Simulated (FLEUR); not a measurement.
# Magnetic state of CaRhO3 from several starts, part 2 of 3

Aim: find out whether CaRhO3 carries moments, and which collinear order costs least.

FLEUR MaX-R8.1; PBE with U = 2 eV on Rh d; all-electron FLAPW, Dirac cores, scalar-relativistic bands.

So far, largest spin moment in the muffin-tin sphere (μB): step 2 (order 1, typed as ferro ++) 0.572.

**3. Start 2: antiferro +-**

Reversing part of the moments tests the sign of the couplings between them.

inp.xml reads:

```
<?xml version="1.0" encoding="UTF-8" standalone="no"?>
<fleurInput fleurInputVersion="0.39">
   <comment>
      CaRhO3
   </comment>
   <calculationSetup>
      <cutoffs Kmax="4.4" Gmax="13.2" GmaxXC="13.2" numbands="0"/>
      <scfLoop itmax="120" minDistance="0.0001" maxIterBroyd="15" imix="Anderson" alpha="0.05" precondParam="0.0" spinf="2.0" sdNocoIR="T"/>
      <coreElectrons ctail="T" frcor="F" kcrel="0" coretail_lmax="0"/>
      <xcFunctional name="pbe" relativisticCorrections="F"/>
      <magnetism jspins="2"/>
      <soc l_soc="F" theta="0.0" phi="0.0" spav="F"/>
      <expertModes spex="0" secvar="F"/>
      <geometryOptimization l_f="F" forcealpha="1.0" forcemix="BFGS" epsdisp="0.00001" epsforce="0.00001"/>
      <ldaU l_linMix="F" mixParam="0.05" spinf="1.0"/>
   </calculationSetup>
   <cell>
      <bzIntegration valenceElectrons="86.0" mode="hist" fermiSmearingEnergy="0.00183747">
         <kPointListSelection listName="default-1"/>
         <xi:include xmlns:xi="http://www.w3.org/2001/XInclude" href="kpts.xml"> </xi:include>
      </bzIntegration>
      <xi:include xmlns:xi="http://www.w3.org/2001/XInclude" href="sym.xml"> </xi:include>
      <bulkLattice scale="1.0">
         <bravaisMatrix>
            <row-1>    2.9414927139863130    -9.2614739162142943     0.0000000000000000</row-1>
            <row-2>    2.9414927139863130     9.2614739162142943     0.0000000000000000</row-2>
            <row-3>    0.0000000000000000     0.0000000000000000    13.7904390620822781</row-3>
         </bravaisMatrix>
      </bulkLattice>
   </cell>
   <atomSpecies>
      <species name="Calcium (Ca)" element="Ca" atomicNumber="20">
         <mtSphere radius="2.8" gridPoints="925" logIncrement="0.013"/>
         <atomicCutoffs lmax="10" lnonsphr="8"/>
         <electronConfig flipSpins="F">
            <coreConfig>(1s1/2) (2s1/2) (2p1/2) (2p3/2)</coreConfig>
            <valenceConfig>(3s1/2) (3p1/2) (3p3/2) (4s1/2)</valenceConfig>
         </electronConfig>
         <energyParameters s="4" p="4" d="3" f="4"/>
         <lo type="SCLO" l="0" n="3" eDeriv="0"/>
         <lo type="SCLO" l="1" n="3" eDeriv="0"/>
      </species>
      <species name="Rhodium (R1.002" element="Rh" atomicNumber="45">
         <mtSphere radius="2.32" gridPoints="767" logIncrement="0.017"/>
         <atomicCutoffs lmax="8" lnonsphr="6"/>
         <electronConfig flipSpins="F">
            <coreConfig>(1s1/2) (2s1/2) (2p1/2) (2p3/2) (3s1/2) (3p1/2) (3p3/2) (4s1/2) (3d3/2) (3d5/2)</coreConfig>
            <valenceConfig>(4p1/2) (4p3/2) (5s1/2) (4d3/2) (4d5/2)</valenceConfig>
            <stateOccupation state="(5s1/2)" spinUp="0.5" spinDown="0.5"/>
            <stateOccupation state="(4d3/2)" spinUp="1.6" spinDown="1.6"/>
            <stateOccupation state="(4d5/2)" spinUp="2.901" spinDown="1.899"/>
         </electronConfig>
         <energyParameters s="5" p="5" d="4" f="4"/>
         <ldaU l="2" U="2.0" J="0.0" l_amf="F"/>
         <lo type="SCLO" l="1" n="4" eDeriv="0"/>
      </species>
      <species name="Rhodium (R-1.002" element="Rh" atomicNumber="45">
         <mtSphere radius="2.32" gridPoints="767" logIncrement="0.017"/>
         <atomicCutoffs lmax="8" lnonsphr="6"/>
         <electronConfig flipSpins="F">
            <coreConfig>(1s1/2) (2s1/2) (2p1/2) (2p3/2) (3s1/2) (3p1/2) (3p3/2) (4s1/2) (3d3/2) (3d5/2)</coreConfig>
            <valenceConfig>(4p1/2) (4p3/2) (5s1/2) (4d3/2) (4d5/2)</valenceConfig>
            <stateOccupation state="(5s1/2)" spinUp="0.5" spinDown="0.5"/>
            <stateOccupation state="(4d3/2)" spinUp="1.6" spinDown="1.6"/>
            <stateOccupation state="(4d5/2)" spinUp="1.899" spinDown="2.901"/>
         </electronConfig>
         <energyParameters s="5" p="5" d="4" f="4"/>
         <ldaU l="2" U="2.0" J="0.0" l_amf="F"/>
         <lo type="SCLO" l="1" n="4" eDeriv="0"/>
      </species>
      <species name="Oxygen (O)" element="O" atomicNumber="8">
         <mtSphere radius="1.31" gridPoints="433" logIncrement="0.024"/>
         <atomicCutoffs lmax="6" lnonsphr="4"/>
         <electronConfig flipSpins="F">
            <coreConfig>(1s1/2)</coreConfig>
            <valenceConfig>(2s1/2) (2p1/2) (2p3/2)</valenceConfig>
            <stateOccupation state="(2p1/2)" spinUp="0.666667" spinDown="0.666667"/>
            <stateOccupation state="(2p3/2)" spinUp="1.333333" spinDown="1.333333"/>
         </electronConfig>
         <energyParameters s="2" p="2" d="3" f="4"/>
      </species>
   </atomSpecies>
   <atomGroups>
      <atomGroup species="Calcium (Ca)">
         <relPos label="                   1">-.2501629700 .2501629700 1.000/4.000</relPos>
         <relPos label="                   2">.2501629700 -.2501629700 -1.000/4.000</relPos>
         <force calculate="T" relaxXYZ="TTT"/>
      </atomGroup>
      <atomGroup species="Rhodium (R1.002">
         <relPos label="                   3">.0000000000 .0000000000 1.000/2.000</relPos>
         <force calculate="T" relaxXYZ="TTT"/>
      </atomGroup>
      <atomGroup species="Rhodium (R-1.002">
         <relPos label="                   4">.0000000000 .0000000000 .0000000000</relPos>
         <force calculate="T" relaxXYZ="TTT"/>
      </atomGroup>
      <atomGroup species="Oxygen (O)">
         <relPos label="                   5">.0755089500 -.0755089500 1.000/4.000</relPos>
         <relPos label="                   6">-.0755089500 .0755089500 -1.000/4.000</relPos>
         <force calculate="T" relaxXYZ="TTT"/>
      </atomGroup>
      <atomGroup species="Oxygen (O)">
         <relPos label="                   7">.3734113300 -.3734113300 .4478044100</relPos>
         <relPos label="                   8">-.3734113300 .3734113300 -.4478044100</relPos>
         <force calculate="T" relaxXYZ="TTT"/>
      </atomGroup>
      <atomGroup species="Oxygen (O)">
         <relPos label="                   9">.3734113300 -.3734113300 .0521955900</relPos>
         <relPos label="                  10">-.3734113300 .3734113300 -.0521955900</relPos>
         <force calculate="T" relaxXYZ="TTT"/>
      </atomGroup>
   </atomGroups>
   <output dos="F" band="F" slice="F">
      <bandDOS minEnergy="-.5*Htr" maxEnergy="0.5*Htr" sigma="0.015" storeEVData="T"/>
      <plotting iplot="0" polar="F">
         <plot TwoD="T" vec1="  1.0  0.0  0.0" vec2="  0.0  1.0  0.0" vec3="  0.0  0.0  1.0" zero="  0.0  0.0  0.0" file="plot"/>
      </plotting>
      <moessbauerParams electricFieldGradient="F" isomerShift="F" coreHyperfine="F" valenceHyperfine="F"/>
   </output>
</fleurInput>
```

crystal.txt reads:

```
CaRhO3
&input film=F cartesian=F /
1.55657091030  -4.90096093590  0.00000000000
1.55657091030  4.90096093590  0.00000000000
0.00000000000  0.00000000000  7.29758608010
1.8897261246
1.0 1.0 1.0

10
20 0.74983703000  0.25016297000  0.25000000000
20 0.25016297000  0.74983703000  0.75000000000
45 0.00000000000  0.00000000000  0.50000000000 : 1.002
45 0.00000000000  0.00000000000  0.00000000000 : -1.002
8 0.07550895000  0.92449105000  0.25000000000
8 0.92449105000  0.07550895000  0.75000000000
8 0.37341133000  0.62658867000  0.44780441000
8 0.62658867000  0.37341133000  0.55219559000
8 0.37341133000  0.62658867000  0.05219559000
8 0.62658867000  0.37341133000  0.94780441000

&kpt div1=8 div2=8 div3=4 gamma=T /
```

Started as:

```sh
$ OMP_NUM_THREADS=1 inpgen -f crystal.txt > inpgen.log  # inp.xml is then edited as shown
$ OMP_NUM_THREADS=1 mpirun -n 8 fleur_MPI > fleur.log
```

Output:

```text
[banner, memory and clock lines left out]
Welcome to FLEUR        (www.flapw.de)
      MaX-Release 8.1          (www.max-centre.eu)

 ========== k-point set info ==========
 Selected k-point list: default-1
 k-point list type: mesh
 0 x 0 x 0
 Number of k points: 80

 ------------Calculation Setup---------------------------
 Number of PE/node        :            8
 Number of OMP-threads    :            1
 k-points in parallel     :            8
 pe's per k-point         :            1
 No of k-point loops      :           10
 Eigenvalue solver        :       lapack
 Number of basis functions:         1154
 Approximate size of matrices (H+S) per k-point:         0.020 GB
 no density matrix found ... skipping LDA+U
 Reset of history
 Iteration:     1   Distance:      36.11088979 me/bohr^3
 Iteration:     2   Distance:      30.96969177 me/bohr^3
 Iteration:     3   Distance:      25.78189535 me/bohr^3
 Iteration:     4   Distance:      14.88499769 me/bohr^3
 Iteration:     5   Distance:      19.78388621 me/bohr^3
 Iteration:     6   Distance:       4.99271723 me/bohr^3
 Iteration:     7   Distance:       3.03296675 me/bohr^3
 Iteration:     8   Distance:       2.60875642 me/bohr^3
 Iteration:     9   Distance:       1.86732691 me/bohr^3
 Iteration:    10   Distance:       1.14500918 me/bohr^3
 Iteration:    11   Distance:       0.35064592 me/bohr^3
 Iteration:    12   Distance:       0.43347043 me/bohr^3
 Iteration:    13   Distance:       0.17684771 me/bohr^3
 Iteration:    14   Distance:       0.18800449 me/bohr^3
 Iteration:    15   Distance:       0.10378278 me/bohr^3
 Iteration:    16   Distance:       0.10174833 me/bohr^3
 Iteration:    17   Distance:       0.07807202 me/bohr^3
 Iteration:    18   Distance:       0.05457032 me/bohr^3
 Iteration:    19   Distance:       0.05331498 me/bohr^3
 Iteration:    20   Distance:       0.03580211 me/bohr^3
 Iteration:    21   Distance:       0.02967083 me/bohr^3
 Iteration:    22   Distance:       0.02051932 me/bohr^3
 Iteration:    23   Distance:       0.01157654 me/bohr^3
 Iteration:    24   Distance:       0.00618301 me/bohr^3
 Iteration:    25   Distance:       0.00415852 me/bohr^3
 Iteration:    26   Distance:       0.00096693 me/bohr^3
 Iteration:    27   Distance:       0.00046339 me/bohr^3
 Iteration:    28   Distance:       0.00023729 me/bohr^3
 Iteration:    29   Distance:       0.00007958 me/bohr^3

 ********************************************************************
 Run finished successfully
 Stop message:
   all done
 ********************************************************************

--- out.xml (last complete iteration) ---
<iteration numberForCurrentRun="   29" overallNumber="   29">
         [... left out ...]
         <bandgap value="0.0000008522" units="eV"/>
         <sumValenceSingleParticleEnergies value="-7.5040136403" units="Htr"/>
         <FermiEnergy value="0.4805116377" units="Htr"/>
         <valenceDensity>
            <mtCharges spin="1">
               <mtCharge atomType="1" total="4.4851345" s="1.0729999" p="3.0786785" d="0.2521203" f="0.0538169"/>
               <mtCharge atomType="2" total="6.9026659" s="0.1425757" p="3.1599620" d="3.5134178" f="0.0663986"/>
               <mtCharge atomType="3" total="6.3569395" s="0.1408408" p="3.1585172" d="2.9703446" f="0.0666135"/>
               <mtCharge atomType="4" total="2.0705079" s="0.6499549" p="1.4170194" d="0.0030633" f="0.0003950"/>
               <mtCharge atomType="5" total="2.0886211" s="0.6506998" p="1.4351384" d="0.0024143" f="0.0003134"/>
               <mtCharge atomType="6" total="2.0320296" s="0.6494778" p="1.3798733" d="0.0023288" f="0.0002992"/>
            </mtCharges>
            <mtCharges spin="2">
               <mtCharge atomType="1" total="4.4851346" s="1.0729999" p="3.0786785" d="0.2521203" f="0.0538169"/>
               <mtCharge atomType="2" total="6.3569398" s="0.1408408" p="3.1585172" d="2.9703449" f="0.0666135"/>
               <mtCharge atomType="3" total="6.9026660" s="0.1425757" p="3.1599620" d="3.5134179" f="0.0663986"/>
               <mtCharge atomType="4" total="2.0705078" s="0.6499549" p="1.4170194" d="0.0030633" f="0.0003950"/>
               <mtCharge atomType="5" total="2.0320299" s="0.6494778" p="1.3798736" d="0.0023288" f="0.0002992"/>
               <mtCharge atomType="6" total="2.0886209" s="0.6506998" p="1.4351383" d="0.0024143" f="0.0003134"/>
            </mtCharges>
            <spinDependentCharge spin="1" total="42.9999995" interstitial="8.3878081" mtSpheres="34.6121915"/>
            <spinDependentCharge spin="2" total="43.0000005" interstitial="8.3878083" mtSpheres="34.6121922"/>
            <totalCharge value="86.0000000000"/>
         </valenceDensity>
         [... left out ...]
         <magneticMomentsInMTSpheres units="muBohr">
            <globalMagMoment atomType="1" vec="0.00000   0.00000   0.00000"/>
            <localMagMoment atomType="1" vec="0.00000   0.00000   0.00000"/>
            <globalMagMoment atomType="2" vec="0.00000   0.00000   0.54575"/>
            <localMagMoment atomType="2" vec="0.00000   0.00000   0.54575"/>
            <globalMagMoment atomType="3" vec="0.00000   0.00000  -0.54575"/>
            <localMagMoment atomType="3" vec="0.00000   0.00000  -0.54575"/>
            <globalMagMoment atomType="4" vec="0.00000   0.00000   0.00000"/>
            <localMagMoment atomType="4" vec="0.00000   0.00000   0.00000"/>
            <globalMagMoment atomType="5" vec="0.00000   0.00000   0.05659"/>
            <localMagMoment atomType="5" vec="0.00000   0.00000   0.05659"/>
            <globalMagMoment atomType="6" vec="0.00000   0.00000  -0.05659"/>
            <localMagMoment atomType="6" vec="0.00000   0.00000  -0.05659"/>
         </magneticMomentsInMTSpheres>
         [... left out ...]
         <totalEnergy value="   -11382.8136634520" units="Htr">
            <sumOfEigenvalues value="    -6692.1569440245">
               <coreElectrons value="-6684.6529303842"/>
               <valenceElectrons value="-7.5040136403"/>
            </sumOfEigenvalues>
            <densityCoulombPotentialIntegral value="-17968.1192290639"/>
            <densityEffectivePotentialIntegral value="-18490.2012138806"/>
            <chargeDenXCDenIntegral value="-401.5486343131"/>
            <FockExchangeEnergyValence value="0.0000000000"/>
            <FockExchangeEnergyCore value="0.0000000000"/>
         [... left out ...]
            <dftUCorrection value="-0.3449619015"/>
            <tkbTimesEntropy value="0.0009739880"/>
            <freeEnergy value="-11382.8146374400"/>
            <extrapolationTo0K value="-11382.8141504460"/>
         </totalEnergy>
         [... left out ...]
         <ldaUDensityMatrixConvergence>
            <distance spin="1" distance="0.000010"/>
            <distance spin="2" distance="0.000010"/>
         </ldaUDensityMatrixConvergence>
         <densityConvergence units="me/bohr^3">
            <chargeDensity spin="1" distance="0.0000450113"/>
            <chargeDensity spin="2" distance="0.0000476129"/>
            <overallChargeDensity distance="0.0000795767"/>
            <spinDensity distance="0.0000474717"/>
         </densityConvergence>
      </iteration>
```

Wall time 8.8 min (8 MPI ranks of Arm Neoverse V1, shared host); peak memory 1.6 GiB; 70 min of CPU time.

Spin moment in the muffin-tin sphere by atom:

```csv
atom,spin moment in the muffin-tin sphere (μB)
Ca1,0.000
Ca2,0.000
Rh3,0.546
Rh4,-0.546
O5,0.000
O6,0.000
O7,0.057
O8,0.057
O9,-0.057
O10,-0.057
```

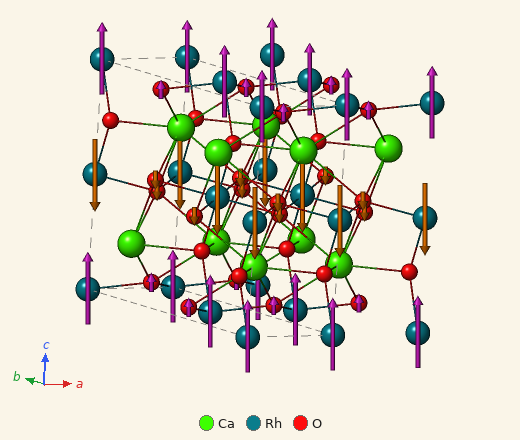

Spin moment in the muffin-tin sphere as arrows, the longest 0.546 μB. Up and down stand for the sign. Arrows give size and sign along the axis of quantisation, drawn up and down the page. Each arrow also spans its atom, so small moments look longer than they are. The two directions have two colours. 2×1×1 conventional cells are drawn. Some periodic images of atoms are drawn too.

Read from the output:

```
free energy                                                       : -309742.1657 eV
program's band gap on this mesh (in a metal only a level spacing) : 8.52e-7 eV
magnetization                                                     : 0 μB
final state                                                       : antiferromagnetic
```

It lies 31.0 meV a seeded atom over the first start, and its largest moment is 0.546 μB against 0.572 μB.

**4. Ranking**

Free energies are divided by the number of seeded atoms.

Orders:

```
       start        final state  typed order kept  energy over the lowest (meV a seeded atom)  largest sphere moment (μB)  net moment (μB a primitive cell)  mesh matched  CPU time (s)
    ferro ++      ferromagnetic               yes                                           0                      0.5718                                 2           yes          3481
antiferro +-  antiferromagnetic               yes                                       31.01                      0.5457                                 0           yes          4216
```

(Continued in part 3 of 3.)

[Logs and program files are shortened in this print: banners, set-up blocks, solver, clock and traceback lines can be left out without a mark of their own.]

[Logs are printed without paths, hosts, clocks, repeated set-up lines and the standing remarks that a program may print on its own settings, such as how far it seeks lower states.]

[Hosts, paths, dates, database ids (printed as entryN), source tags and the programs' standing remarks are cut or masked in the printed files.]

[Where a cell is said to come from a database of computed structures, the database is the Materials Project.]
